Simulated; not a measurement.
# Cost against accuracy in the optics of ZnH2O2 (model structure)

Aim: to see which settings the spectrum of ZnH2O2 (model structure) depends on, and what each costs. The cell was made here by substitution or stacking, whether or not such a phase is known.

Calculated with an electronic-structure code; DFT, PBE, plane-wave PAW, default files, scalar-relativistic, independent-particle optical response without local fields.

### Step 1. Set-up

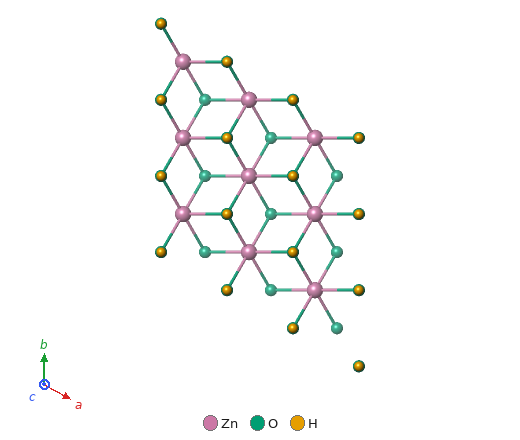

The cell as given, from above (zinc pink, oxygen teal, hydrogen orange). 3×3×1 cells are drawn. Some periodic images of atoms are drawn too.

The cell holds 5 atoms: 1 Zn, 2 O and 2 H. Cell: a = 3.310 Å, b = 3.310 Å, c = 31.651 Å, α = 90.0°, β = 90.0°, γ = 120.0°. All Cd replaced by Zn in a single layer of CdH2O2. Vacuum lies along c. The height across the vacuum is the one that the program set for its solve, not the one typed.

### Step 2. Relaxation

Spectra hang on bond lengths, so the cell is first brought to its minimum.

This step: DFT, PBE, plane-wave PAW, default files, scalar-relativistic, relaxation.

The input, input.yaml:

```yaml
crystal:
  lattice:
    - [3.30958687, 0.0, 0.0]
    - [-1.65479343, 2.8661863, 0.0]
    - [0.0, 0.0, 20.16976015]
  atoms:
    - { symbol: Zn, position: [0.33333333, 0.66666667, 0.5] }
    - { symbol: O, position: [0.0, 0.0, 0.55214656] }
    - { symbol: O, position: [0.66666667, 0.33333333, 0.44785344] }
    - { symbol: H, position: [0.0, 0.0, 0.59731143] }
    - { symbol: H, position: [0.66666667, 0.33333333, 0.40268857] }
  periodic: [true, true, false]
kpoints:
  mp_grid: { grid: [9, 9, 1] }
scf:
  occupations: { method: fermi_dirac, width: 0.05 }
hamiltonian:
  xc: pbe
  pseudopotentials: { kind: paw }
output:
  forces: true
  stress: true
relax:
  f_tol: 0.02
  max_steps: 50
  cell: {}
```

Launch:

```sh
$ dft run input.yaml --threads 4 --pin off --max-ram 8192MiB --backend cpu --events-out ev --progress --plain --runs-dir out
```

Numbers of over 12 decimals in the logs are rounded to 6 here.

The log of the run:

```text
[...]
cell:  # Å, volume = 287.3663 Å³
    - [3.237866, -2.8241938029550845e-9, 0]
    - [-1.618933, 2.804074, 0]
    - [0, 0, 31.650993]
  atoms:
    - { symbol: Zn, position: [0.333333, 0.666667, 0.318628] }
    - { symbol: O, position: [2.3684757708398865e-17, 2.220446061658022e-17, 0.351098] }
    - { symbol: O, position: [0.666667, 0.333333, 0.286157] }
    - { symbol: H, position: [2.3684757708398862e-17, 2.220446061658022e-17, 0.381654] }
    - { symbol: H, position: [0.666667, 0.333333, 0.255602] }
[key lines of the parts left out:]
SCF converged after 5 iterations
Free energy (F): -4486.219435 eV
Fermi energy:    -2.753650 eV
P = ½ c Tr σ = -0.0201 N/m
```

Elapsed: 3.6 s, on 4 threads of AMD EPYC 9R45, shared host; peak memory 0.63 GiB.

With the open boundary the program solves in a cell lengthened to 31.7 Å along the normal; volumes below are of that cell.

The steps of the relaxation:

| step | energy less that of the first step (eV) | largest force component (eV/Å) | volume (Å³) |
| --- | --- | --- | --- |
| 1 | 0.0000 | 3.7974 | 300.24 |
| 2 | -0.2088 | 0.7931 | 295.12 |
| 3 | -0.2301 | 0.0733 | 290.01 |
| 4 | -0.2321 | 0.0202 | 288.33 |
| 5 | -0.2323 | 0.0055 | 288.17 |
| 6* | -0.2244 | 0.0040 | 288.17 |
| 7 | -0.2252 | 0.0009 | 287.37 |
| 8* | -0.2246 | 0.0010 | 287.37 |

Relaxation steps marked * repeat the geometry before them on a plane-wave basis chosen anew for their cell, so energy and pressure can jump there.

Forces are held to the 12 operations that the run works with; a distortion that breaks them can't arise in this run.

| cell as run | before | after | change |
| --- | --- | --- | --- |
| a (Å) | 3.310 | 3.238 | -2.2 % |
| b (Å) | 3.310 | 3.238 | -2.2 % |

The atoms that moved most (Å, along periodic axes as changes of fractional coordinates times the final cell, across vacuum about the mean position):

| atom | dx | dy | dz | length |
| --- | --- | --- | --- | --- |
| H4 | 0.000 | 0.000 | 0.032 | 0.032 |
| H5 | 0.000 | 0.000 | -0.032 | 0.032 |
| O3 | 0.000 | 0.000 | 0.024 | 0.024 |
| O2 | 0.000 | 0.000 | -0.024 | 0.024 |

The relaxed structure:

```xyz
5
Lattice="3.2379 0.0000 0.0000 -1.6189 2.8041 0.0000 0.0000 0.0000 31.6510" Properties=species:S:1:pos:R:3
Zn    0.0000    1.8694   10.0849
O     0.0000    0.0000   11.1126
O     1.6189    0.9347    9.0572
H     0.0000    0.0000   12.0797
H     1.6189    0.9347    8.0900
```

The relaxation ends with a largest force component of 0.0010 eV/Å.

### Step 3. Spectrum

With the density converged, the vertical transitions are summed over the zone.

This step: DFT, PBE, plane-wave PAW, default files, scalar-relativistic, independent-particle optical response without local fields.

The input, input.yaml:

```yaml
crystal:
  lattice:
    - [3.2378661932, -2.8e-09, 0.0]
    - [-1.6189330942, 2.8040743788, 0.0]
    - [0.0, 0.0, 18.99]
  atoms:
    - { symbol: Zn, position: [0.3333333333, 0.6666666667, 0.5] }
    - { symbol: O, position: [0.0, 0.0, 0.5541188449] }
    - { symbol: O, position: [0.6666666667, 0.3333333333, 0.4458811551] }
    - { symbol: H, position: [0.0, 0.0, 0.6050465996] }
    - { symbol: H, position: [0.6666666667, 0.3333333333, 0.3949534004] }
kpoints:
  mp_grid: { grid: [9, 9, 1] }
scf:
  occupations: { method: fixed }
hamiltonian:
  xc: pbe
  pseudopotentials: { kind: paw }
output:
  optics:
    e_range: [0, 20]
    de: 0.05
    sigma: 0.05
    nscf_kmesh: { grid: [15, 15, 1] }
    bands: { spectra_wanted_up_to: 20 }
```

The log of the run:

```text
[...]
Crystal: 5 atoms, lattice volume = 172.414 Å³
Basis set: ecut = 420 eV, 3447 PW (Γ)
Bands: 18, of which v1, the nominal top of the filled ones, is band 13 counted from 1 (12 counted from 0)
[...]
k-points: 12 of 81
[...]
SCF 1 converged in 9 iterations: F = -4486.219459 eV  dr2 = 7.30e-12
[...]
SCF converged after 9 iterations
Free energy (F): -4486.219459 eV
[...]
Fermi energy:    -2.035416 eV
[...]
(head of the table of spectra)
# eps_inf(xx yy zz) = 1.622093 1.622093 1.559165
# eps_inf_bands = all
# eps_inf_summed_bands(xx yy zz) = 1.588665 1.588665 1.530247
# eps_inf_completed(xx yy zz) = 1.622093 1.622093 1.559165
# k_sum = mesh_cells
# eps2_relative_error = 0.0005
# eps_inf_relative_error = 0.0045
# f_sum_n_eff(xx yy zz) = 10.665297 10.665297 12.047974 of n_electrons = 26.000000
# f_sum_n_eff_momentum_only(xx yy zz) = 9.946811 9.946811 11.188460
# n_bands = 68
# n_bands_set_by = photon_energy
# valid_up_to_ev = 25.935939
# evaluated_top_ev = 48.800000
# all_electron_strengths = true
# band_completion = completed
# lanczos_steps = 7
# wanted_up_to_ev = 20.000000
# change_inside_cells = 0.0004 (estimated)
```

It took 6.2 s on 4 threads; peak memory 1.1 GiB; 23 s of CPU time.

This step gave:

| Item | Value |
| --- | --- |
| static polarisability along x | 0.9401 Å |
| onset (0.5 % absorbance, or the direct gap if higher) | 3.114 eV |
| strongest absorbance peak | 14.24 eV |
| peak absorbance | 12.01 % |
| least direct gap on the mesh | 2.366 eV |
| bands summed | 68 |
| spectra valid up to | 25.94 eV |
| program's estimate of the k-sum error in Im epsilon | 0.05 % |
| electrons in the f-sum | 10.67 |

The absorbance of the free sheet, E ∥ x or y has structure finer than the step of the table below, so its rows give means over 1 eV, whole bins alone (the curve runs from 0 to 20 eV). Peaks (eV: height): 9.2: 6.52, 10.8: 6.45, 14.2: 12.0, 14.9: 11.3, 16.8: 6.47, 18.5: 5.46, 19.4: 5.39.

Absorbance of the free sheet, E ∥ x or y against photon energy; means over each step:

| photon energy (eV) | absorbance of the free sheet, E ∥ x or y (%) |
| --- | --- |
| 1 | 0 |
| 2 | 0.00632 |
| 3 | 0.689 |
| 4 | 1.60 |
| 5 | 1.32 |
| 6 | 1.85 |
| 7 | 2.86 |
| 8 | 3.73 |
| 9 | 5.91 |
| 10 | 5.51 |
| 11 | 5.52 |
| 12 | 5.17 |
| 13 | 6.48 |
| 14 | 8.72 |
| 15 | 7.52 |
| 16 | 5.81 |
| 17 | 5.12 |
| 18 | 4.75 |
| 19 | 4.54 |

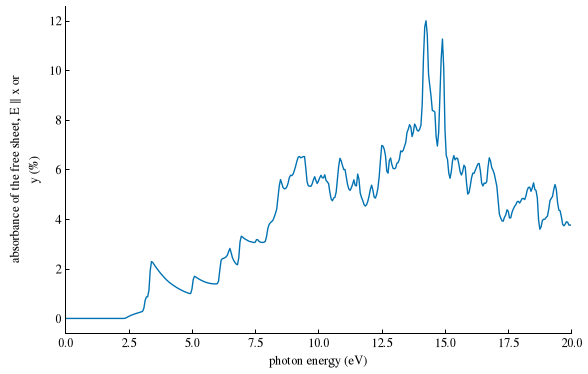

Absorbance of the free sheet, E ∥ x or y against photon energy.

### Step 4. Sum at the mesh points, 13×13×1

Without k·p interpolation the sum runs over the mesh points alone, as most programs do it; it is cheaper and noisier.

Edit input.yaml of step 3 so:

```diff
@@ -23,3 +23,4 @@
     sigma: 0.05
-    nscf_kmesh: { grid: [15, 15, 1] }
+    nscf_kmesh: { grid: [13, 13, 1] }
+    kdotp_interpolation: "off"
     bands: { spectra_wanted_up_to: 20 }
```

The log of the run:

```text
[...]
Crystal: 5 atoms, lattice volume = 172.414 Å³
Basis set: ecut = 420 eV, 3447 PW (Γ)
Bands: 18, of which v1, the nominal top of the filled ones, is band 13 counted from 1 (12 counted from 0)
[...]
k-points: 12 of 81
[...]
SCF 1 converged in 9 iterations: F = -4486.219459 eV  dr2 = 7.30e-12
[...]
SCF converged after 9 iterations
Free energy (F): -4486.219459 eV
[...]
Fermi energy:    -2.035416 eV
[...]
(head of the table of spectra)
# eps_inf(xx yy zz) = 1.622023 1.622023 1.559120
# eps_inf_bands = all
# eps_inf_summed_bands(xx yy zz) = 1.588595 1.588595 1.530220
# eps_inf_completed(xx yy zz) = 1.622023 1.622023 1.559120
# k_sum = mesh_points (output.optics.kdotp_interpolation: off)
# eps_inf_relative_error = 0.0008
# f_sum_n_eff(xx yy zz) = 10.662694 10.662694 12.046239 of n_electrons = 26.000000
# f_sum_n_eff_momentum_only(xx yy zz) = 9.945642 9.945642 11.187358
# n_bands = 68
# n_bands_set_by = photon_energy
# valid_up_to_ev = 25.951981
# evaluated_top_ev = 48.350000
# all_electron_strengths = true
# band_completion = completed
# lanczos_steps = 8
# wanted_up_to_ev = 20.000000
```

Run time: 2.8 s. Hardware: 4 threads; peak memory 0.56 GiB.

This step gave:

| Quantity | Value |
| --- | --- |
| static polarisability along x | 0.9400 Å |
| spectra valid up to | 25.95 eV |
| electrons in the f-sum | 10.66 |

The sum runs over mesh points 0.17 Å⁻¹ apart with no interpolation, so peaks are partly noise of the mesh and static values carry its error.

The absorbance of the free sheet has structure finer than the step of the table below, so its rows give means over 1 eV, whole bins alone (the curve runs from 0 to 20 eV). Peaks (eV: height): base run 9.2: 6.52, 10.8: 6.45, 14.2: 12.0, 14.9: 11.3, 16.8: 6.47, 18.5: 5.46, 19.4: 5.39; sum at the mesh points, 13×13×1 12.6: 8.63, 13.1: 9.38, 13.7: 8.69, 14.2: 12.7, 14.6: 9.35, 14.9: 9.81, 15.3: 9.19.

The runs together. The absorbance of the free sheet by photon energy; means over each step:

| photon energy (eV) | base run (%) | sum at the mesh points, 13×13×1 (%) |
| --- | --- | --- |
| 1 | 0 | 0 |
| 2 | 0.00632 | 7.8e-4 |
| 3 | 0.689 | 0.569 |
| 4 | 1.60 | 1.73 |
| 5 | 1.32 | 1.39 |
| 6 | 1.85 | 1.75 |
| 7 | 2.86 | 2.89 |
| 8 | 3.73 | 3.59 |
| 9 | 5.91 | 5.88 |
| 10 | 5.51 | 5.43 |
| 11 | 5.52 | 5.58 |
| 12 | 5.17 | 5.19 |
| 13 | 6.48 | 6.46 |
| 14 | 8.72 | 8.78 |
| 15 | 7.52 | 7.45 |
| 16 | 5.81 | 5.71 |
| 17 | 5.12 | 5.18 |
| 18 | 4.75 | 4.89 |
| 19 | 4.54 | 4.31 |

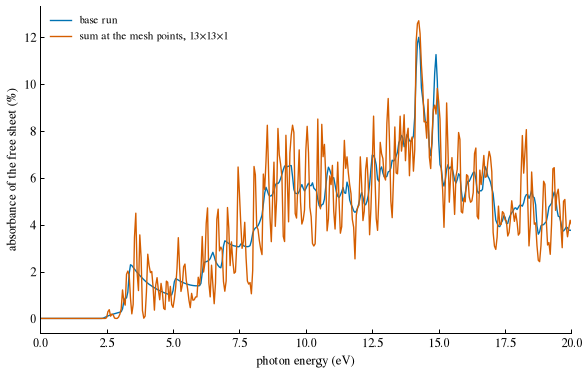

Absorbance of the free sheet against photon energy.

The static polarisability stays at 0.940 Å and the least direct gap stays at 2.37 eV, in 44 % of the base run's time.

### Step 5. A changed input

In this try the input is made faulty on purpose, to show what that does.

Edit input.yaml of step 4 so:

```diff
@@ -15,2 +15,3 @@
   occupations: { method: fixed }
+  max_iter: 60
 hamiltonian:
@@ -23,4 +24,4 @@
     sigma: 0.05
-    nscf_kmesh: { grid: [13, 13, 1] }
+    nscf_kmesh: { grid: [1, 1, 1] }
+    bands: { spectra_wanted_up_to: 20 }
     kdotp_interpolation: "off"
-    bands: { spectra_wanted_up_to: 20 }
```

The log of the run:

```text
[...]
Crystal: 5 atoms, lattice volume = 172.414 Å³
Basis set: ecut = 420 eV, 3447 PW (Γ)
Bands: 18, of which v1, the nominal top of the filled ones, is band 13 counted from 1 (12 counted from 0)
Symmetry: 12 space group operations
[...]
k-points: 12 of 81
[...]
SCF iter   1: F=—  HF=-4486.220779 eV  |F-HF|=—  |Δ(HF+E_count)|=         —  Δρ=1.63e-3  dr2=5.91e-3  ethr=1.77e-3  ⟨swp⟩=4.4  Hψ=940  notcnv=0  defer=35
[...]
SCF iter   9: F=-4486.219459 eV  HF=-4486.219459 eV  |F-HF|=3.64e-12  |Δ(HF+E_count)|=  1.56e-10  Δρ=9.28e-8  dr2=7.30e-12  ethr=1.00e-12  ⟨swp⟩=9.6  Hψ=1264  notcnv=0
SCF 1 converged in 9 iterations: F = -4486.219459 eV  dr2 = 7.30e-12
[...]
NSCF: frozen V_eff on 1 k-points
WARN: output.optics: on 2 of the rows wanted, those up to 20.000 eV, the energy-loss function is not bounded in the bands left out, and is left empty along some axis. In full: what the bands over the 68 summed would add to eps1, eps2 and the energy-loss function is held between a lower and an upper bound (20 Lanczos steps). eps1, eps2 and their loss function (loss_summed_bands) are given on every row as the summed ba [...]
SCF converged after 9 iterations
Free energy (F): -4486.219459 eV
[...]
Internal energy: -4486.219459 eV  (E = F + TS)
E sigma→0 (E₀):  -4486.219459 eV
Fermi energy:    -2.035416 eV
[...]
--- Band table (eV; the first three rows and the last of 12) ---
  k-point 0: bands = [... 9 lower, -3.0012, -3.0012, -2.0354, -2.0354, 0.3308, 1.0949, 2.0336, 2.9793, ... 1 higher]
  k-point 1: bands = [... 9 lower, -3.4242, -3.0928, -2.3332, -2.0529, 0.7340, 1.3309, 2.2960, 3.2276, ... 1 higher]
  k-point 2: bands = [... 9 lower, -4.1676, -3.3678, -3.0075, -2.0683, 1.6293, 1.9791, 3.0480, 3.9228, ... 1 higher]
  k-point 11: bands = [... 9 lower, -5.3054, -4.1674, -3.1777, -3.1777, 5.7721, 5.7721, 6.1403, 7.0000, ... 1 higher]
```

It took 1.3 s on 4 threads; peak memory 0.47 GiB; 4 s of CPU time.

The run finished. A setting was moved off its sound value on purpose, so it serves as a test and not as the result.

The fault put into the input: one k-point with the interpolation off (output.optics.kdotp_interpolation = "off" and output.optics.nscf_kmesh.grid = [1, 1, 1]).

The base run's input doesn't have this fault.

The static polarisability goes from 0.940 to 4.52 Å and the least direct gap stays at 2.37 eV, in 20 % of the base run's time.

The runs together. Table of absorbance of the free sheet by photon energy; read off at these points:

| photon energy (eV) | sound run (%) | this run (%) |
| --- | --- | --- |
| 2.0 | 0 | 0 |
| 3.0 | 0.265 | 0.0593 |
| 4.0 | 1.55 | 0 |
| 5.0 | 1.18 | 37.4 |
| 6.0 | 1.40 | 2.87 |
| 6.8 | 2.16 | 15.0 |
| 7.0 | 3.28 | 0.285 |
| 8.0 | 3.63 | 25.3 |
| 9.0 | 5.82 | 0 |
| 9.2 | 6.50 | - |
| 10.0 | 5.54 | - |
| 11.0 | 5.99 | - |
| 12.0 | 4.93 | - |
| 12.5 | 6.97 | - |
| 13.0 | 6.03 | - |
| 14.0 | 7.62 | - |
| 14.2 | 11.7 | - |
| 15.0 | 7.61 | - |
| 16.0 | 5.34 | - |
| 16.8 | 6.34 | - |
| 17.0 | 5.56 | - |
| 18.0 | 4.74 | - |
| 19.0 | 4.07 | - |
| 20.0 | 3.75 | - |

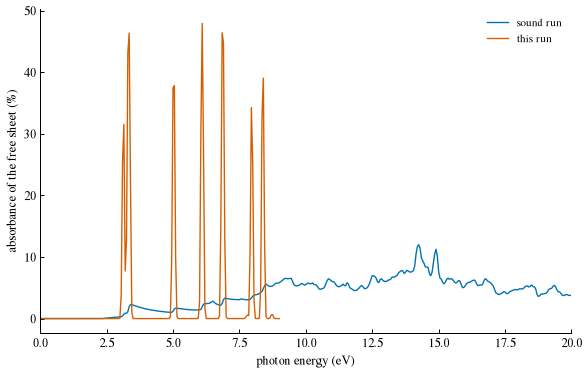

Absorbance of the free sheet against photon energy.

### Step 6. Line width, 0.3 eV

Only the lines' width or shape changes, not the transitions.

Edit input.yaml of step 5 so:

```diff
@@ -15,3 +15,2 @@
   occupations: { method: fixed }
-  max_iter: 60
 hamiltonian:
@@ -23,5 +22,4 @@
     de: 0.05
-    sigma: 0.05
-    nscf_kmesh: { grid: [1, 1, 1] }
+    sigma: 0.3
+    nscf_kmesh: { grid: [15, 15, 1] }
     bands: { spectra_wanted_up_to: 20 }
-    kdotp_interpolation: "off"
```

The log of the run:

```text
[...]
Crystal: 5 atoms, lattice volume = 172.414 Å³
Basis set: ecut = 420 eV, 3447 PW (Γ)
Bands: 18, of which v1, the nominal top of the filled ones, is band 13 counted from 1 (12 counted from 0)
[...]
k-points: 12 of 81
[...]
SCF 1 converged in 9 iterations: F = -4486.219459 eV  dr2 = 7.30e-12
[...]
SCF converged after 9 iterations
Free energy (F): -4486.219459 eV
[...]
Fermi energy:    -2.035416 eV
[...]
(head of the table of spectra)
# eps_inf(xx yy zz) = 1.622709 1.622709 1.559400
# eps_inf_bands = all
# eps_inf_summed_bands(xx yy zz) = 1.590932 1.590932 1.531830
# eps_inf_completed(xx yy zz) = 1.622709 1.622709 1.559400
# k_sum = mesh_cells
# eps2_relative_error = 0.0100
# eps_inf_relative_error = 0.0044
# f_sum_n_eff(xx yy zz) = 10.899035 10.899035 12.232906 of n_electrons = 26.000000
# f_sum_n_eff_momentum_only(xx yy zz) = 10.117824 10.117824 11.327357
# n_bands = 71
# n_bands_set_by = photon_energy
# valid_up_to_ev = 25.998222
# evaluated_top_ev = 51.350000
# all_electron_strengths = true
# band_completion = completed
# lanczos_steps = 7
# wanted_up_to_ev = 20.000000
# change_inside_cells = 0.0004 (estimated)
```

Run time: 4.9 s. Hardware: 4 threads; peak memory 0.96 GiB; 18 s of CPU time.

Numbers from this step:

| Property | Result |
| --- | --- |
| static polarisability along x | 0.9410 Å |
| onset (0.5 % absorbance, or the direct gap if higher) | 3.012 eV |
| strongest absorbance peak | 14.28 eV |
| peak absorbance | 9.615 % |
| bands summed | 71 |
| spectra valid up to | 26.00 eV |
| program's estimate of the k-sum error in Im epsilon | 1 % |
| electrons in the f-sum | 10.90 |

The absorbance of the free sheet has structure finer than the step of the table below, so its rows give means over 1 eV, whole bins alone (the curve runs from 0 to 20 eV). Peaks (eV: height): base run 9.2: 6.52, 10.8: 6.45, 14.2: 12.0, 14.9: 11.3, 16.8: 6.47, 18.5: 5.46, 19.4: 5.39; line width, 0.3 eV 9.3: 6.18, 14.3: 9.61.

The runs together. Absorbance of the free sheet against photon energy; means over each step:

| photon energy (eV) | base run (%) | line width, 0.3 eV (%) |
| --- | --- | --- |
| 1 | 0 | 0 |
| 2 | 0.00632 | 0.0147 |
| 3 | 0.689 | 0.684 |
| 4 | 1.60 | 1.57 |
| 5 | 1.32 | 1.33 |
| 6 | 1.85 | 1.85 |
| 7 | 2.86 | 2.87 |
| 8 | 3.73 | 3.77 |
| 9 | 5.91 | 5.77 |
| 10 | 5.51 | 5.57 |
| 11 | 5.52 | 5.54 |
| 12 | 5.17 | 5.25 |
| 13 | 6.48 | 6.47 |
| 14 | 8.72 | 8.55 |
| 15 | 7.52 | 7.66 |
| 16 | 5.81 | 5.83 |
| 17 | 5.12 | 5.14 |
| 18 | 4.75 | 4.70 |
| 19 | 4.54 | 4.52 |

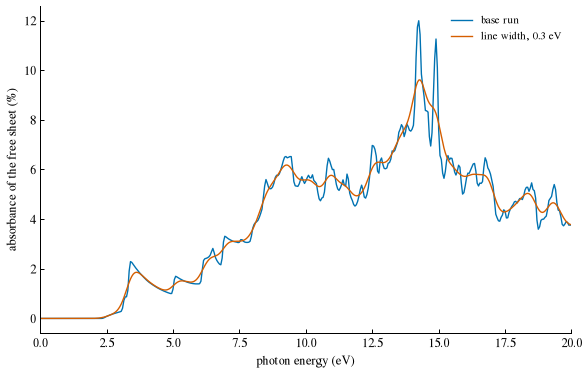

Absorbance of the free sheet, plotted against photon energy.

The static polarisability hardly moves (0.9401 to 0.9410 Å), the least direct gap stays at 2.37 eV, the onset goes from 3.11 to 3.01 eV and the strongest peak goes from 14.2 to 14.3 eV, in 78 % of the base run's time.

(Part 1 of 2 ends here.)

[Logs are printed without paths, hosts, clocks, repeated set-up lines and the standing remarks that a program may print on its own settings, such as how far it seeks lower states.]

[Hosts, paths, dates, database ids (printed as entryN), source tags and the programs' standing remarks are cut or masked in the printed files.]
